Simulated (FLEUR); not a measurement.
# GdTe: which magnetic order is lowest

Aim: find out whether GdTe carries moments, and which collinear order costs least.

Main program and level: FLEUR MaX-R8.1; PBE with U = 6.7 eV, J = 0.7 eV on Gd f; all-electron FLAPW, Dirac cores, scalar-relativistic bands.

### 1. The structure

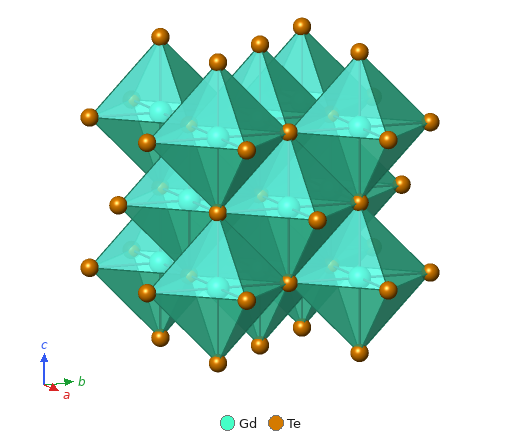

Start, viewed slightly off an axis; gadolinium teal, tellurium orange. This picture shows the conventional cell, with its axes. Some periodic images of atoms are drawn too.

As a file:

```
Gd Te
1.0
     0.00000    3.11293    3.11293
     3.11293    0.00000    3.11293
     3.11293    3.11293    0.00000
Gd Te
1 1
Direct
  0.00000 0.00000 0.00000
  0.50000 0.50000 0.50000
```

The cell comes from a database of computed structures and need not be the stable phase.

### 2. Run 1 (ferro +)

The parallel start is the test of whether parallel moments hold. The U counters the self-interaction that shrinks the moments of a localised shell.

The file n_mmp_mat seeds the f occupations with whole cubic orbitals by Hund's first rule, so that the U acts from the first pass. inpgen writes inp.xml from crystal.txt; cutoffs, mixing, functional, smearing and local orbitals are then set in the file. The k list default-1 (kpts.xml, not shown) is a Γ-centred 6×6×6 mesh; where the ranks do not divide the number of points, some are split in two of half the weight.

inp.xml

```
<?xml version="1.0" encoding="UTF-8" standalone="no"?>
<fleurInput fleurInputVersion="0.39">
   <comment>
      GdTe
   </comment>
   <calculationSetup>
      <cutoffs Kmax="3.6" Gmax="12.6" GmaxXC="12.6" numbands="0"/>
      <scfLoop itmax="130" minDistance="0.0001" maxIterBroyd="15" imix="Anderson" alpha="0.05" precondParam="0.7" spinf="2.0" sdNocoIR="T"/>
      <coreElectrons ctail="T" frcor="F" kcrel="0" coretail_lmax="0"/>
      <xcFunctional name="pbe" relativisticCorrections="F"/>
      <magnetism jspins="2"/>
      <soc l_soc="F" theta="0.0" phi="0.0" spav="F"/>
      <expertModes spex="0" secvar="F"/>
      <geometryOptimization l_f="F" forcealpha="1.0" forcemix="BFGS" epsdisp="0.00001" epsforce="0.00001"/>
      <ldaU l_linMix="F" mixParam="0.05" spinf="1.0"/>
   </calculationSetup>
   <cell>
      <bzIntegration valenceElectrons="34.0" mode="hist" fermiSmearingEnergy="0.00110248">
         <kPointListSelection listName="default-1"/>
         <xi:include xmlns:xi="http://www.w3.org/2001/XInclude" href="kpts.xml"> </xi:include>
      </bzIntegration>
      <xi:include xmlns:xi="http://www.w3.org/2001/XInclude" href="sym.xml"> </xi:include>
      <bulkLattice scale="1.0">
         <bravaisMatrix>
            <row-1>    0.0000000000000000     5.8825827481224611     5.8825827481224611</row-1>
            <row-2>    5.8825827481224611     0.0000000000000000     5.8825827481224611</row-2>
            <row-3>    5.8825827481224611     5.8825827481224611     0.0000000000000000</row-3>
         </bravaisMatrix>
      </bulkLattice>
   </cell>
   <atomSpecies>
      <species name="Gadolinium7.000" element="Gd" atomicNumber="64">
         <mtSphere radius="2.8" gridPoints="925" logIncrement="0.014"/>
         <atomicCutoffs lmax="10" lnonsphr="8"/>
         <electronConfig flipSpins="F">
            <coreConfig>(1s1/2) (2s1/2) (2p1/2) (2p3/2) (3s1/2) (3p1/2) (3p3/2) (4s1/2) (3d3/2) (3d5/2) (4p1/2) (4p3/2) (4d3/2) (4d5/2)</coreConfig>
            <valenceConfig>(5s1/2) (5p1/2) (5p3/2) (6s1/2) (4f5/2) (4f7/2) (5d3/2) (5d5/2)</valenceConfig>
            <stateOccupation state="(4f5/2)" spinUp="2.5" spinDown="0.5"/>
            <stateOccupation state="(4f7/2)" spinUp="4.0" spinDown="0.0"/>
            <stateOccupation state="(5d3/2)" spinUp="0.4" spinDown="0.0"/>
            <stateOccupation state="(5d5/2)" spinUp="0.6" spinDown="0.0"/>
         </electronConfig>
         <energyParameters s="6" p="6" d="5" f="4"/>
         <ldaU l="3" U="6.7" J="0.7" l_amf="F"/>
         <lo type="SCLO" l="0" n="5" eDeriv="0"/>
         <lo type="SCLO" l="1" n="5" eDeriv="0"/>
      </species>
      <species name="Tellurium (Te)" element="Te" atomicNumber="52">
         <mtSphere radius="2.8" gridPoints="925" logIncrement="0.014"/>
         <atomicCutoffs lmax="10" lnonsphr="8"/>
         <electronConfig flipSpins="F">
            <coreConfig>(1s1/2) (2s1/2) (2p1/2) (2p3/2) (3s1/2) (3p1/2) (3p3/2) (4s1/2) (3d3/2) (3d5/2) (4p1/2) (4p3/2)</coreConfig>
            <valenceConfig>(5s1/2) (4d3/2) (4d5/2) (5p1/2) (5p3/2)</valenceConfig>
            <stateOccupation state="(5p1/2)" spinUp="0.666667" spinDown="0.666667"/>
            <stateOccupation state="(5p3/2)" spinUp="1.333333" spinDown="1.333333"/>
         </electronConfig>
         <energyParameters s="5" p="5" d="5" f="4"/>
         <lo type="SCLO" l="2" n="4" eDeriv="0"/>
      </species>
   </atomSpecies>
   <atomGroups>
      <atomGroup species="Gadolinium7.000">
         <relPos label="                   1">.0000000000 .0000000000 .0000000000</relPos>
         <force calculate="T" relaxXYZ="TTT"/>
      </atomGroup>
      <atomGroup species="Tellurium (Te)">
         <relPos label="                   2">1.000/2.000 1.000/2.000 1.000/2.000</relPos>
         <force calculate="T" relaxXYZ="TTT"/>
      </atomGroup>
   </atomGroups>
   <output dos="F" band="F" slice="F">
      <bandDOS minEnergy="-.5*Htr" maxEnergy="0.5*Htr" sigma="0.015" storeEVData="T"/>
      <plotting iplot="0" polar="F">
         <plot TwoD="T" vec1="  1.0  0.0  0.0" vec2="  0.0  1.0  0.0" vec3="  0.0  0.0  1.0" zero="  0.0  0.0  0.0" file="plot"/>
      </plotting>
      <moessbauerParams electricFieldGradient="F" isomerShift="F" coreHyperfine="F" valenceHyperfine="F"/>
   </output>
</fleurInput>
```

crystal.txt

```
GdTe
&input film=F cartesian=F /
0.00000000000  3.11292873160  3.11292873160
3.11292873160  0.00000000000  3.11292873160
3.11292873160  3.11292873160  0.00000000000
1.8897261246
1.0 1.0 1.0

2
64 0.00000000000  0.00000000000  0.00000000000 : 7.000
52 0.50000000000  0.50000000000  0.50000000000

&kpt div1=6 div2=6 div3=6 gamma=T /
```

Command:

```
> OMP_NUM_THREADS=1 inpgen -f crystal.txt > inpgen.log  # inp.xml is then edited as shown
> OMP_NUM_THREADS=1 mpirun -n 4 fleur_MPI > fleur.log
```

The program printed:

```text
Welcome to FLEUR        (www.flapw.de)
      MaX-Release 8.1          (www.max-centre.eu)

 ========== k-point set info ==========
 Selected k-point list: default-1
 k-point list type: mesh
 6 x 6 x 6
 Number of k points: 16

 ------------Calculation Setup---------------------------
 Number of MPI-tasks      :            4
 Number of PE/node        :            4
 Number of OMP-threads    :            1
 k-points in parallel     :            4
 pe's per k-point         :            1
 No of k-point loops      :            4
 Eigenvalue solver        :       lapack
 Number of basis functions:          352
 Approximate size of matrices (H+S) per k-point:         0.002 GB
 --------------------------------------------------------
 Iteration:     1   Distance:      20.41657554 me/bohr^3
 Iteration:     2   Distance:      19.47812108 me/bohr^3
 Iteration:     3   Distance:       2.11135594 me/bohr^3
 Iteration:     4   Distance:       0.49565211 me/bohr^3
 Iteration:     5   Distance:       0.37558523 me/bohr^3
 Iteration:     6   Distance:       0.09287380 me/bohr^3
 Iteration:     7   Distance:       0.08376700 me/bohr^3
 Iteration:     8   Distance:       0.03176748 me/bohr^3
 Iteration:     9   Distance:       0.01042028 me/bohr^3
 Iteration:    10   Distance:       0.00577252 me/bohr^3
 Iteration:    11   Distance:       0.00102079 me/bohr^3
 Iteration:    12   Distance:       0.00090710 me/bohr^3
 Iteration:    13   Distance:       0.00019128 me/bohr^3
 Iteration:    14   Distance:       0.00007513 me/bohr^3

 ********************************************************************
 Run finished successfully
 Stop message:
   all done
 ********************************************************************

--- out.xml (last complete iteration) ---
<iteration numberForCurrentRun="   14" overallNumber="   14">
         [... left out ...]
         <bandgap value="0.0223993568" units="eV"/>
         <sumValenceSingleParticleEnergies value="-14.6661882263" units="Htr"/>
         <FermiEnergy value="0.3473107959" units="Htr"/>
         <valenceDensity>
            <mtCharges spin="1">
               <mtCharge atomType="1" total="11.5822435" s="1.0660371" p="2.9820869" d="0.5537222" f="6.9778270"/>
               <mtCharge atomType="2" total="7.3511927" s="0.8054853" p="1.4870990" d="5.0485904" f="0.0078108"/>
            </mtCharges>
            <mtCharges spin="2">
               <mtCharge atomType="1" total="4.4031507" s="1.0553693" p="2.9603335" d="0.3484153" f="0.0363634"/>
               <mtCharge atomType="2" total="7.3900596" s="0.8099638" p="1.5410075" d="5.0323635" f="0.0052539"/>
            </mtCharges>
            <spinDependentCharge spin="1" total="20.6470288" interstitial="1.7135926" mtSpheres="18.9334362"/>
            <spinDependentCharge spin="2" total="13.3529712" interstitial="1.5597609" mtSpheres="11.7932103"/>
            <totalCharge value="34.0000000000"/>
         </valenceDensity>
         [... left out ...]
         <allElectronCharges>
            <spinDependentCharge spin="1" total="61.6470288" interstitial="1.7136632" mtSpheres="59.9333656"/>
            <spinDependentCharge spin="2" total="54.3529712" interstitial="1.5598328" mtSpheres="52.7931383"/>
            <totalCharge value="115.9999999820"/>
         </allElectronCharges>
         <magneticMomentsInMTSpheres units="muBohr">
            <globalMagMoment atomType="1" vec="0.00000   0.00000   7.17909"/>
            <localMagMoment atomType="1" vec="0.00000   0.00000   7.17909"/>
            <globalMagMoment atomType="2" vec="0.00000   0.00000  -0.03887"/>
            <localMagMoment atomType="2" vec="0.00000   0.00000  -0.03887"/>
         </magneticMomentsInMTSpheres>
         <moessbauerParams unitsHFF="kG" unitsIS="e/bohr^3" unitsEFG="Htr/bohr^2">
         </moessbauerParams>
         <totalEnergy value="   -18077.5604624603" units="Htr">
            <sumOfEigenvalues value="   -11068.4180834741">
               <coreElectrons value="-11053.7518952478"/>
               <valenceElectrons value="-14.6661882263"/>
            </sumOfEigenvalues>
            <densityCoulombPotentialIntegral value="-30000.6945822736"/>
            <densityEffectivePotentialIntegral value="-30558.0849951657"/>
            <chargeDenXCDenIntegral value="-426.6653653366"/>
            <FockExchangeEnergyValence value="0.0000000000"/>
            <FockExchangeEnergyCore value="0.0000000000"/>
            <atomTypeDependentContributions atomType="1">
               <electronNucleiInteractionDifferentMTs value="13841.8538263324"/>
               <MadelungTerm value="-30.7816518657"/>
            </atomTypeDependentContributions>
            <atomTypeDependentContributions atomType="2">
               <electronNucleiInteractionDifferentMTs value="8248.7060370560"/>
               <MadelungTerm value="-19.6400832720"/>
            </atomTypeDependentContributions>
            <dftUCorrection value="-0.7668808477"/>
            <tkbTimesEntropy value="0.0001223267"/>
            <freeEnergy value="-18077.5605847870"/>
            <extrapolationTo0K value="-18077.5605236237"/>
         </totalEnergy>
         <ldaUDensityMatrix>
            <densityMatrixFor spin="1" atomType="1" uIndex="1" l="3" U="6.70000000" J="0.70000000">
               (+0.99729,+0.00000) (+0.00000,+0.00000) (+0.00000,+0.00000) (+0.00000,+0.00000) (+0.00088,+0.00000) (+0.00000,+0.00000) (+0.00000,+0.00000)
               (+0.00000,+0.00000) (+0.99580,+0.00000) (+0.00000,+0.00000) (+0.00000,+0.00000) (+0.00000,+0.00000) (+0.00035,+0.00000) (+0.00000,+0.00000)
               (+0.00000,+0.00000) (+0.00000,+0.00000) (+0.99684,+0.00000) (+0.00000,+0.00000) (+0.00000,+0.00000) (+0.00000,+0.00000) (+0.00088,+0.00000)
               (+0.00000,+0.00000) (+0.00000,+0.00000) (+0.00000,+0.00000) (+0.99797,+0.00000) (+0.00000,+0.00000) (+0.00000,+0.00000) (+0.00000,+0.00000)
               (+0.00088,+0.00000) (+0.00000,+0.00000) (+0.00000,+0.00000) (+0.00000,+0.00000) (+0.99684,+0.00000) (+0.00000,+0.00000) (+0.00000,+0.00000)
               (+0.00000,+0.00000) (+0.00035,+0.00000) (+0.00000,+0.00000) (+0.00000,+0.00000) (+0.00000,+0.00000) (+0.99580,+0.00000) (+0.00000,+0.00000)
               (+0.00000,+0.00000) (+0.00000,+0.00000) (+0.00088,+0.00000) (+0.00000,+0.00000) (+0.00000,+0.00000) (+0.00000,+0.00000) (+0.99729,+0.00000)
            </densityMatrixFor>
            <densityMatrixFor spin="2" atomType="1" uIndex="1" l="3" U="6.70000000" J="0.70000000">
               (+0.00641,+0.00000) (+0.00000,+0.00000) (+0.00000,+0.00000) (+0.00000,+0.00000) (+0.00245,+0.00000) (+0.00000,+0.00000) (+0.00000,+0.00000)
               (+0.00000,+0.00000) (+0.00248,+0.00000) (+0.00000,+0.00000) (+0.00000,+0.00000) (+0.00000,+0.00000) (+0.00076,+0.00000) (+0.00000,+0.00000)
               (+0.00000,+0.00000) (+0.00000,+0.00000) (+0.00514,+0.00000) (+0.00000,+0.00000) (+0.00000,+0.00000) (+0.00000,+0.00000) (+0.00245,+0.00000)
               (+0.00000,+0.00000) (+0.00000,+0.00000) (+0.00000,+0.00000) (+0.00831,+0.00000) (+0.00000,+0.00000) (+0.00000,+0.00000) (+0.00000,+0.00000)
               (+0.00245,+0.00000) (+0.00000,+0.00000) (+0.00000,+0.00000) (+0.00000,+0.00000) (+0.00514,+0.00000) (+0.00000,+0.00000) (+0.00000,+0.00000)
               (+0.00000,+0.00000) (+0.00076,+0.00000) (+0.00000,+0.00000) (+0.00000,+0.00000) (+0.00000,+0.00000) (+0.00248,+0.00000) (+0.00000,+0.00000)
               (+0.00000,+0.00000) (+0.00000,+0.00000) (+0.00245,+0.00000) (+0.00000,+0.00000) (+0.00000,+0.00000) (+0.00000,+0.00000) (+0.00641,+0.00000)
            </densityMatrixFor>
         </ldaUDensityMatrix>
         <ldaUDensityMatrixConvergence>
            <distance spin="1" distance="0.000000"/>
            <distance spin="2" distance="0.000000"/>
         </ldaUDensityMatrixConvergence>
         <densityConvergence units="me/bohr^3">
            <chargeDensity spin="1" distance="0.0000473689"/>
            <chargeDensity spin="2" distance="0.0000341853"/>
            <overallChargeDensity distance="0.0000343640"/>
            <spinDensity distance="0.0000751266"/>
         </densityConvergence>
      </iteration>
```

Wall time 11 s (4 MPI ranks of Intel Xeon 6975P-C (Granite Rapids), shared host); peak memory 0.28 GiB; 44 s of CPU time.

Spin moment in the muffin-tin sphere by atom:

| atom | spin moment in the muffin-tin sphere (μB) |
| --- | --- |
| Gd1 | 7.18 |
| Te2 | -0.04 |

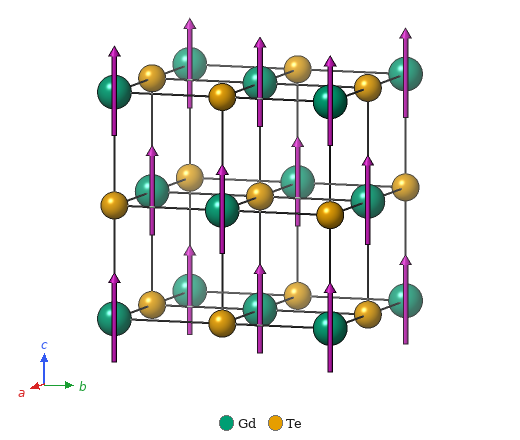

Spin moment in the muffin-tin sphere as arrows, the longest 7.18 μB. Up and down stand for the sign. Arrows give size and sign along the axis of quantisation, drawn up and down the page. Some periodic images of atoms are drawn too.

Numbers from this step:

- free energy: -491915.4835 eV
- program's band gap on this mesh (in a metal only a level spacing): 0.02240 eV
- magnetization: 7.294 μB
- final state: ferromagnetic

After 14 cycles the largest moment stands at 7.18 μB.

[end of part 1 of 3]

[Logs and program files are shortened in this print: banners, set-up blocks, solver, clock and traceback lines can be left out without a mark of their own.]

[Logs are printed without paths, hosts, clocks, repeated set-up lines and the standing remarks that a program may print on its own settings, such as how far it seeks lower states.]

[Hosts, paths, dates, database ids (printed as entryN), source tags and the programs' standing remarks are cut or masked in the printed files.]

[Where a cell is said to come from a database of computed structures, the database is the Materials Project.]
